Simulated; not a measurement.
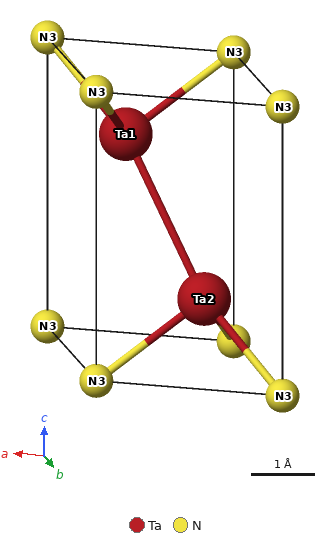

The structure as given in the input (ball-and-stick view of the cell of the calculation, seen at an oblique angle; atoms are numbered from 1 in the order of the input).

# Run report: Ta$_{2}$N, geometry relaxation (part 1 of 2)

Ta$_{2}$N (P-3m1, 3 atoms in the cell), computed with DFT, LDA, PAW with the program's default frozen-core files, scalar-relativistic, no spin polarisation.

The structure derives from a Materials Project entry. It belongs to a series of runs on one base structure; here: cell and atoms relaxed, PAW files. Figures and captions count atoms from 1; the log counts them from 0 in places.

**The input**
```yaml
crystal:
  lattice:
    - [3.112861506, 0.0, 0.0]
    - [-1.556430753, 2.6958171426, 0.0]
    - [0.0, 0.0, 4.869841]
  atoms:
    - { symbol: Ta, position: [0.6666666667, 0.3333333333, 0.745289] }
    - { symbol: Ta, position: [0.3333333333, 0.6666666667, 0.254711] }
    - { symbol: "N", position: [0.0, 0.0, 0.0] }
kpoints:
  mp_grid: { grid: [13, 13, 8] }
scf:
  occupations: { method: fermi_dirac, width: 0.05 }
hamiltonian:
  xc: lda
  pseudopotentials: { kind: paw }
output:
  forces: true
  stress: true
relax:
  f_tol: 0.005
  max_steps: 50
  cell: {}
```

Hardware: 1 thread of Intel Xeon (Granite Rapids), 64 GiB of memory available, shared host.

Launch command:
```bash
dft run input.yaml --threads 1 --pin off --max-ram 3072MiB --backend cpu --events-out ev --progress --plain --runs-dir out
```

**The program's output**
```
Engine: dft, x86_64-unknown-linux-gnu
Pseudopotentials: kind: paw
Pseudopotential: Ta, paw, valence charge 13, recommended cutoff 420 eV (normal), Ta.paw
Pseudopotential: N, paw, valence charge 5, recommended cutoff 420 eV (normal), N.paw
Functional definition: SPW92
  exchange = slater_x
  correlation = pw_c
Crystal: 3 atoms, lattice volume = 40.866 Å³
Basis set: ecut = 420 eV, 797 PW (Γ)
Bands: 20, of which v1, the nominal top of the filled ones, is band 16 counted from 1 (15 counted from 0)
Symmetry: 12 space group operations
Space group: P-3m1 (ITA 164), of the structure as read, at distance tolerance 3.4e-5 Å
k-points: 147 of 1352
Non-local potential: Ta, projectors of the file, l = 0: 3, l = 1: 2, l = 2: 2, l = 3: 1
Non-local potential: N, projectors of the file, l = 0: 2, l = 1: 2, l = 2: 1
PAW form: soft (Blöchl's): semilocal exchange-correlation on the pseudo side does not see the compensation charge
PAW frozen core: Ta, regenerated for the run's functional, and the local potential with it (the file was generated under x = pbe(κ = 0.804, μ = 0.2195149727645171), c = pbe(β = 0.06672455060314922))
PAW frozen core: N, regenerated for the run's functional, and the local potential with it (the file was generated under x = pbe(κ = 0.804, μ = 0.2195149727645171), c = pbe(β = 0.06672455060314922))
PAW one-centre angular grid: Ta, 590 points (default); XC on 64 Gauss nodes
PAW one-centre angular grid: N, 110 points (default); XC on 64 Gauss nodes
Initial density: superposition of atomic densities (neutral atoms: chi_scale 0, normalization atom), corrected by the library's trained network
Initial wavefunctions: pseudopotential atomic-orbital guess
Functional: x = slater, c = lda
SCF iter   1: F=—  HF=-19741.921443 eV  |F-HF|=—  |Δ(HF+E_count)|=         —  Δρ=1.01e-2  dr2=4.01e-2  ethr=1.77e-3  ⟨swp⟩=5.9  Hψ=13346  notcnv=0
preconditioner: auto → Kerker (q_TF=auto, 2.605 Å⁻¹)  [metal: Δε(μ)=0.010 eV  Ē_g=8.206 eV  σ=0.050 eV  W_gap=0.05  n_scr=10 (ndim 8)  ℏωp=22.5 eV  f_vac=0.000  D(μ)=1.21/eV (n_scr^D=2)]
SCF iter   2: F=—  HF=-19741.913145 eV  |F-HF|=—  |Δ(HF+E_count)|=   8.30e-3  Δρ=4.86e-3  dr2=1.05e-2  ethr=1.29e-4  ⟨swp⟩=1.9  Hψ=4466  notcnv=0  defer=1
SCF iter   3: F=—  HF=-19741.910968 eV  |F-HF|=—  |Δ(HF+E_count)|=   2.18e-3  Δρ=2.39e-3  dr2=2.93e-3  ethr=3.39e-5  ⟨swp⟩=1.1  Hψ=2956  notcnv=0  defer=1
SCF iter   4: F=—  HF=-19741.910112 eV  |F-HF|=—  |Δ(HF+E_count)|=   8.56e-4  Δρ=3.29e-4  dr2=9.60e-5  ethr=9.45e-6  ⟨swp⟩=2.3  Hψ=3865  notcnv=0  defer=1
SCF iter   5: F=—  HF=-19741.910089 eV  |F-HF|=—  |Δ(HF+E_count)|=   2.33e-5  Δρ=7.31e-5  dr2=1.62e-6  ethr=3.10e-7  ⟨swp⟩=2.0  Hψ=3964  notcnv=0  defer=1
SCF iter   6: F=-19741.910089 eV  HF=-19741.910089 eV  |F-HF|=2.92e-8  |Δ(HF+E_count)|=   3.52e-7  Δρ=1.07e-5  dr2=5.55e-8  ethr=3.23e-10  ⟨swp⟩=3.1  Hψ=12078  notcnv=0
SCF 1 converged in 6 iterations: F = -19741.910089 eV  dr2 = 5.55e-8
  greatest PAW one-centre occupation: 1.000 electrons in one spin orbital (limit 2), on the Ta atom at site 1 (counted from 0), in its partial waves of l = 0
relax step   1: F+E_penalty+E_count = -19741.91008865 eV  Δ(F+E_penalty+E_count) = +0.000e0 eV  max|allowed force component| = 4.867e-1 eV/Å  Δτ_max = 0.0000 Å  P = -14.569 GPa  Ω = 40.866 Å³  (6 SCF iters, dr2 threshold 1.00e-7 eV, accepted)
Crystal: 3 atoms, lattice volume = 35.854 Å³
Basis set: ecut = 420 eV, 687 PW (Γ)
Initial density: handed on by an earlier stage of this run
Initial wavefunctions: those handed on with the density
iter 1 solved again at ethr=8.17e-4 eV; its pass at ethr=3.10e-3 eV (dr2=2.53e-1 eV) is discarded
SCF iter   1: F=—  HF=-19741.707634 eV  |F-HF|=—  |Δ(HF+E_count)|=         —  Δρ=1.55e-2  dr2=2.57e-1  ethr=8.17e-4  ⟨swp⟩=1.0  Hψ=19434  notcnv=0
preconditioner: auto → none  [metal: Δε(μ)=0.044 eV  Ē_g=8.852 eV  σ=0.050 eV  W_gap=0.21  n_scr=8 (ndim 8)  ℏωp=24.0 eV  f_vac=0.000  D(μ)=1.03/eV (n_scr^D=2)]
SCF iter   2: F=—  HF=-19741.646383 eV  |F-HF|=—  |Δ(HF+E_count)|=   6.13e-2  Δρ=6.40e-3  dr2=2.83e-2  ethr=8.17e-4  ⟨swp⟩=3.0  Hψ=5666  notcnv=0
SCF iter   3: F=—  HF=-19741.638471 eV  |F-HF|=—  |Δ(HF+E_count)|=   7.91e-3  Δρ=2.73e-3  dr2=1.45e-3  ethr=9.14e-5  ⟨swp⟩=2.1  Hψ=5527  notcnv=0  defer=8
SCF iter   4: F=—  HF=-19741.638510 eV  |F-HF|=—  |Δ(HF+E_count)|=   3.99e-5  Δρ=4.24e-4  dr2=2.03e-5  ethr=4.67e-6  ⟨swp⟩=2.6  Hψ=4748  notcnv=0  defer=8
SCF iter   5: F=—  HF=-19741.638526 eV  |F-HF|=—  |Δ(HF+E_count)|=   1.60e-5  Δρ=4.56e-5  dr2=2.36e-7  ethr=6.54e-8  ⟨swp⟩=1.6  Hψ=3632  notcnv=0  defer=8
SCF iter   6: F=-19741.638527 eV  HF=-19741.638527 eV  |F-HF|=2.98e-10  |Δ(HF+E_count)|=   2.65e-7  Δρ=3.71e-6  dr2=2.16e-9  ethr=7.63e-10  ⟨swp⟩=2.7  Hψ=11390  notcnv=0
SCF 2 converged in 6 iterations: F = -19741.638527 eV  dr2 = 2.16e-9
relax step   2: F+E_penalty+E_count = -19741.63852672 eV  Δ(F+E_penalty+E_count) = +2.716e-1 eV  max|allowed force component| = 2.122e0 eV/Å  Δτ_max = 0.0663 Å  P = +27.606 GPa  Ω = 35.854 Å³  energy of the carried Pulay correction = +1.124e-2 eV  (6 SCF iters, dr2 threshold 3.00e-7 eV, rejected (line search))
Crystal: 3 atoms, lattice volume = 39.240 Å³
Basis set: ecut = 420 eV, 761 PW (Γ)
iter 1 solved again at ethr=8.21e-4 eV; its pass at ethr=3.10e-3 eV (dr2=2.54e-1 eV) is discarded
SCF iter   1: F=—  HF=-19742.068928 eV  |F-HF|=—  |Δ(HF+E_count)|=         —  Δρ=1.37e-2  dr2=2.53e-1  ethr=8.21e-4  ⟨swp⟩=1.0  Hψ=19848  notcnv=0
preconditioner: auto → Kerker (q_TF=auto, 2.623 Å⁻¹)  [metal: Δε(μ)=0.039 eV  Ē_g=8.599 eV  σ=0.050 eV  W_gap=0.19  n_scr=10 (ndim 8)  ℏωp=23.0 eV  f_vac=0.000  D(μ)=0.98/eV (n_scr^D=2)]
SCF iter   2: F=—  HF=-19742.033190 eV  |F-HF|=—  |Δ(HF+E_count)|=   3.57e-2  Δρ=8.63e-3  dr2=1.03e-1  ethr=8.16e-4  ⟨swp⟩=1.6  Hψ=3058  notcnv=0
SCF iter   3: F=—  HF=-19742.005583 eV  |F-HF|=—  |Δ(HF+E_count)|=   2.76e-2  Δρ=3.11e-3  dr2=7.47e-3  ethr=3.32e-4  ⟨swp⟩=2.2  Hψ=4582  notcnv=0
SCF iter   4: F=—  HF=-19742.004089 eV  |F-HF|=—  |Δ(HF+E_count)|=   1.49e-3  Δρ=9.15e-4  dr2=2.52e-4  ethr=2.41e-5  ⟨swp⟩=1.6  Hψ=4393  notcnv=0
SCF iter   5: F=—  HF=-19742.004015 eV  |F-HF|=—  |Δ(HF+E_count)|=   7.39e-5  Δρ=1.38e-4  dr2=7.86e-6  ethr=8.12e-7  ⟨swp⟩=2.0  Hψ=4020  notcnv=0
SCF iter   6: F=—  HF=-19742.004014 eV  |F-HF|=—  |Δ(HF+E_count)|=   1.38e-6  Δρ=3.12e-5  dr2=4.62e-7  ethr=2.54e-8  ⟨swp⟩=2.0  Hψ=3982  notcnv=0
SCF iter   7: F=—  HF=-19742.004013 eV  |F-HF|=—  |Δ(HF+E_count)|=   7.60e-7  Δρ=5.60e-6  dr2=9.40e-9  ethr=1.49e-9  ⟨swp⟩=2.0  Hψ=3654  notcnv=0
SCF iter   8: F=—  HF=-19742.004013 eV  |F-HF|=—  |Δ(HF+E_count)|=   2.71e-9  Δρ=8.97e-7  dr2=2.75e-10  ethr=3.03e-11  ⟨swp⟩=2.7  Hψ=5372  notcnv=0
SCF iter   9: F=-19742.004013 eV  HF=-19742.004013 eV  |F-HF|=1.09e-11  |Δ(HF+E_count)|=  8.73e-11  Δρ=1.48e-7  dr2=7.81e-12  ethr=1.00e-12  ⟨swp⟩=6.2  Hψ=13508  notcnv=0
SCF 3 converged in 9 iterations: F = -19742.004013 eV  dr2 = 7.81e-12
relax step   3: F+E_penalty+E_count = -19742.00401326 eV  Δ(F+E_penalty+E_count) = -9.392e-2 eV  max|allowed force component| = 2.927e-1 eV/Å  Δτ_max = 0.0034 Å  P = -3.401 GPa  Ω = 39.240 Å³  energy of the carried Pulay correction = +3.494e-3 eV  (9 SCF iters, accepted)
Crystal: 3 atoms, lattice volume = 38.829 Å³
Basis set: ecut = 420 eV, 749 PW (Γ)
iter 1 solved again at ethr=4.05e-6 eV; its pass at ethr=3.10e-3 eV (dr2=1.26e-3 eV) is discarded
SCF iter   1: F=—  HF=-19742.011335 eV  |F-HF|=—  |Δ(HF+E_count)|=         —  Δρ=1.53e-3  dr2=1.16e-3  ethr=4.05e-6  ⟨swp⟩=2.0  Hψ=17749  notcnv=0
preconditioner: auto → Kerker (q_TF=auto, 2.628 Å⁻¹)  [metal: Δε(μ)=0.012 eV  Ē_g=8.609 eV  σ=0.050 eV  W_gap=0.06  n_scr=10 (ndim 8)  ℏωp=23.1 eV  f_vac=0.000  D(μ)=1.08/eV (n_scr^D=2)]
SCF iter   2: F=—  HF=-19742.011136 eV  |F-HF|=—  |Δ(HF+E_count)|=   2.00e-4  Δρ=3.78e-4  dr2=1.07e-4  ethr=3.73e-6  ⟨swp⟩=2.0  Hψ=3786  notcnv=0
SCF iter   3: F=—  HF=-19742.011120 eV  |F-HF|=—  |Δ(HF+E_count)|=   1.51e-5  Δρ=1.95e-4  dr2=3.70e-5  ethr=3.46e-7  ⟨swp⟩=1.7  Hψ=3299  notcnv=0
SCF iter   4: F=—  HF=-19742.011109 eV  |F-HF|=—  |Δ(HF+E_count)|=   1.11e-5  Δρ=3.41e-5  dr2=1.15e-6  ethr=1.19e-7  ⟨swp⟩=2.5  Hψ=4179  notcnv=0
SCF iter   5: F=-19742.011109 eV  HF=-19742.011109 eV  |F-HF|=1.46e-8  |Δ(HF+E_count)|=   3.37e-7  Δρ=7.46e-6  dr2=2.05e-8  ethr=9.68e-10  ⟨swp⟩=5.0  Hψ=10229  notcnv=0
SCF 4 converged in 5 iterations: F = -19742.011109 eV  dr2 = 2.05e-8
relax step   4: F+E_penalty+E_count = -19742.01110905 eV  Δ(F+E_penalty+E_count) = -7.096e-3 eV  max|allowed force component| = 1.113e-1 eV/Å  Δτ_max = 0.0046 Å  P = +0.120 GPa  Ω = 38.829 Å³  energy of the carried Pulay correction = +4.399e-3 eV  (5 SCF iters, dr2 threshold 3.00e-7 eV, accepted)
Crystal: 3 atoms, lattice volume = 38.845 Å³
iter 1 solved again at ethr=2.34e-6 eV; its pass at ethr=3.10e-3 eV (dr2=7.25e-4 eV) is discarded
SCF iter   1: F=—  HF=-19742.012187 eV  |F-HF|=—  |Δ(HF+E_count)|=         —  Δρ=8.13e-4  dr2=7.59e-4  ethr=2.34e-6  ⟨swp⟩=2.0  Hψ=17424  notcnv=0
preconditioner: auto → Kerker (q_TF=auto, 2.628 Å⁻¹)  [metal: Δε(μ)=0.007 eV  Ē_g=8.615 eV  σ=0.050 eV  W_gap=0.03  n_scr=10 (ndim 8)  ℏωp=23.1 eV  f_vac=0.000  D(μ)=1.10/eV (n_scr^D=2)]
SCF iter   2: F=—  HF=-19742.012069 eV  |F-HF|=—  |Δ(HF+E_count)|=   1.18e-4  Δρ=4.78e-4  dr2=2.72e-4  ethr=2.34e-6  ⟨swp⟩=1.2  Hψ=3016  notcnv=0
SCF iter   3: F=—  HF=-19742.011992 eV  |F-HF|=—  |Δ(HF+E_count)|=   7.72e-5  Δρ=2.67e-4  dr2=5.84e-5  ethr=8.78e-7  ⟨swp⟩=2.0  Hψ=4041  notcnv=0
SCF iter   4: F=—  HF=-19742.011979 eV  |F-HF|=—  |Δ(HF+E_count)|=   1.27e-5  Δρ=5.44e-5  dr2=1.78e-6  ethr=1.88e-7  ⟨swp⟩=2.0  Hψ=4005  notcnv=0
SCF iter   5: F=-19742.011979 eV  HF=-19742.011979 eV  |F-HF|=1.80e-7  |Δ(HF+E_count)|=   4.30e-7  Δρ=1.63e-5  dr2=2.09e-7  ethr=9.68e-10  ⟨swp⟩=5.0  Hψ=10790  notcnv=0
SCF 5 converged in 5 iterations: F = -19742.011979 eV  dr2 = 2.09e-7
relax step   5: F+E_penalty+E_count = -19742.01197885 eV  Δ(F+E_penalty+E_count) = -8.698e-4 eV  max|allowed force component| = 4.818e-2 eV/Å  Δτ_max = 0.0036 Å  P = +0.191 GPa  Ω = 38.845 Å³  energy of the carried Pulay correction = +4.363e-3 eV  (5 SCF iters, dr2 threshold 3.00e-7 eV, accepted)
Crystal: 3 atoms, lattice volume = 38.888 Å³
Basis set: ecut = 420 eV, 747 PW (Γ)
iter 1 solved again at ethr=2.02e-6 eV; its pass at ethr=3.10e-3 eV (dr2=6.25e-4 eV) is discarded
SCF iter   1: F=—  HF=-19742.012456 eV  |F-HF|=—  |Δ(HF+E_count)|=         —  Δρ=8.08e-4  dr2=6.70e-4  ethr=2.02e-6  ⟨swp⟩=2.0  Hψ=17554  notcnv=0
preconditioner: auto → Kerker (q_TF=auto, 2.627 Å⁻¹)  [metal: Δε(μ)=0.015 eV  Ē_g=8.613 eV  σ=0.050 eV  W_gap=0.08  n_scr=10 (ndim 8)  ℏωp=23.1 eV  f_vac=0.000  D(μ)=1.08/eV (n_scr^D=2)]
SCF iter   2: F=—  HF=-19742.012344 eV  |F-HF|=—  |Δ(HF+E_count)|=   1.12e-4  Δρ=4.90e-4  dr2=2.62e-4  ethr=2.02e-6  ⟨swp⟩=1.0  Hψ=2940  notcnv=0
SCF iter   3: F=—  HF=-19742.012263 eV  |F-HF|=—  |Δ(HF+E_count)|=   8.07e-5  Δρ=1.61e-4  dr2=2.28e-5  ethr=8.47e-7  ⟨swp⟩=2.0  Hψ=3893  notcnv=0
SCF iter   4: F=—  HF=-19742.012258 eV  |F-HF|=—  |Δ(HF+E_count)|=   5.16e-6  Δρ=5.34e-5  dr2=1.77e-6  ethr=7.36e-8  ⟨swp⟩=2.0  Hψ=4027  notcnv=0
SCF iter   5: F=-19742.012257 eV  HF=-19742.012257 eV  |F-HF|=2.08e-7  |Δ(HF+E_count)|=   4.41e-7  Δρ=1.63e-5  dr2=2.49e-7  ethr=9.68e-10  ⟨swp⟩=5.0  Hψ=11046  notcnv=0
SCF 6 converged in 5 iterations: F = -19742.012257 eV  dr2 = 2.49e-7
relax step   6: F+E_penalty+E_count = -19742.01225721 eV  Δ(F+E_penalty+E_count) = -2.784e-4 eV  max|allowed force component| = 1.365e-2 eV/Å  Δτ_max = 0.0031 Å  P = +0.028 GPa  Ω = 38.888 Å³  energy of the carried Pulay correction = +4.270e-3 eV  (5 SCF iters, dr2 threshold 3.00e-7 eV, accepted)
Crystal: 3 atoms, lattice volume = 38.896 Å³
iter 1 solved again at ethr=6.87e-8 eV; its pass at ethr=3.10e-3 eV (dr2=2.13e-5 eV) is discarded
SCF iter   1: F=—  HF=-19742.012257 eV  |F-HF|=—  |Δ(HF+E_count)|=         —  Δρ=1.31e-4  dr2=2.19e-5  ethr=6.87e-8  ⟨swp⟩=2.5  Hψ=17423  notcnv=0
preconditioner: auto → none  [metal: Δε(μ)=0.013 eV  Ē_g=8.612 eV  σ=0.050 eV  W_gap=0.07  n_scr=8 (ndim 8)  ℏωp=23.1 eV  f_vac=0.000  D(μ)=1.08/eV (n_scr^D=2)]
SCF iter   2: F=—  HF=-19742.012254 eV  |F-HF|=—  |Δ(HF+E_count)|=   3.23e-6  Δρ=5.58e-5  dr2=3.00e-6  ethr=6.87e-8  ⟨swp⟩=2.0  Hψ=4358  notcnv=0
SCF iter   3: F=—  HF=-19742.012251 eV  |F-HF|=—  |Δ(HF+E_count)|=   2.69e-6  Δρ=2.25e-5  dr2=1.01e-7  ethr=9.68e-9  ⟨swp⟩=2.0  Hψ=4252  notcnv=0
iter 4 did not close the SCF: its close was put off for the readings that it lacked (scf_convergence_deferred on its scf_iter line)
SCF iter   4: F=-19742.012251 eV  HF=-19742.012251 eV  |F-HF|=1.78e-10  |Δ(HF+E_count)|=   2.40e-8  Δρ=4.59e-6  dr2=2.44e-9  ethr=3.26e-10  ⟨swp⟩=2.8  Hψ=4930  notcnv=0
iter 5 did not close the SCF: its close was put off for the readings that it lacked (scf_convergence_deferred on its scf_iter line)
SCF iter   5: F=-19742.012251 eV  HF=-19742.012251 eV  |F-HF|=2.18e-11  |Δ(HF+E_count)|=  6.55e-11  Δρ=6.92e-7  dr2=6.74e-11  ethr=7.89e-12  ⟨swp⟩=1.1  Hψ=3092  notcnv=0
SCF iter   6: F=-19742.012251 eV  HF=-19742.012251 eV  |F-HF|=7.28e-12  |Δ(HF+E_count)|=    0.00e0  Δρ=6.74e-8  dr2=9.98e-13  ethr=1.00e-12  ⟨swp⟩=2.0  Hψ=7256  notcnv=0
SCF 7 converged in 6 iterations: F = -19742.012251 eV  dr2 = 9.98e-13
relax step   7: F+E_penalty+E_count = -19742.01225100 eV  Δ(F+E_penalty+E_count) = +6.209e-6 eV  max|allowed force component| = 1.931e-3 eV/Å  Δτ_max = 0.0007 Å  P = +0.002 GPa  Ω = 38.896 Å³  energy of the carried Pulay correction = +4.252e-3 eV  (6 SCF iters, dr2 threshold 1.16e-8 eV, accepted)
Initial wavefunctions: pseudopotential atomic-orbital guess (no wavefunctions were taken with the density)
iter 1 solved again at ethr=7.05e-8 eV; its pass at ethr=3.10e-3 eV (dr2=2.19e-5 eV) is discarded
SCF iter   1: F=—  HF=-19742.008880 eV  |F-HF|=—  |Δ(HF+E_count)|=         —  Δρ=2.20e-4  dr2=3.12e-6  ethr=7.05e-8  ⟨swp⟩=3.7  Hψ=21441  notcnv=0
preconditioner: auto → none  [metal: Δε(μ)=0.014 eV  Ē_g=8.612 eV  σ=0.050 eV  W_gap=0.07  n_scr=8 (ndim 8)  ℏωp=23.1 eV  f_vac=0.000  D(μ)=1.08/eV (n_scr^D=2)]
SCF iter   2: F=—  HF=-19742.008879 eV  |F-HF|=—  |Δ(HF+E_count)|=   1.24e-6  Δρ=1.01e-4  dr2=4.58e-7  ethr=1.01e-8  ⟨swp⟩=2.0  Hψ=3596  notcnv=0
SCF iter   3: F=—  HF=-19742.008879 eV  |F-HF|=—  |Δ(HF+E_count)|=   2.35e-7  Δρ=1.93e-5  dr2=1.94e-8  ethr=1.48e-9  ⟨swp⟩=1.1  Hψ=3103  notcnv=0
SCF iter   4: F=—  HF=-19742.008879 eV  |F-HF|=—  |Δ(HF+E_count)|=   1.14e-8  Δρ=2.10e-6  dr2=5.68e-9  ethr=6.27e-11  ⟨swp⟩=2.0  Hψ=4307  notcnv=0
SCF iter   5: F=—  HF=-19742.008879 eV  |F-HF|=—  |Δ(HF+E_count)|=   1.58e-9  Δρ=8.58e-7  dr2=8.95e-11  ethr=1.83e-11  ⟨swp⟩=2.0  Hψ=4250  notcnv=0
SCF iter   6: F=-19742.008879 eV  HF=-19742.008879 eV  |F-HF|=3.64e-12  |Δ(HF+E_count)|=    0.00e0  Δρ=7.43e-8  dr2=1.64e-12  ethr=1.00e-12  ⟨swp⟩=5.8  Hψ=12555  notcnv=0
SCF 8 converged in 6 iterations: F = -19742.008879 eV  dr2 = 1.64e-12
```

Time and hardware: the run behind this (3 atoms in its input) took 26 s on one thread of Intel Xeon 6975P-C (Granite Rapids). The machine was shared, and the program was a development build.
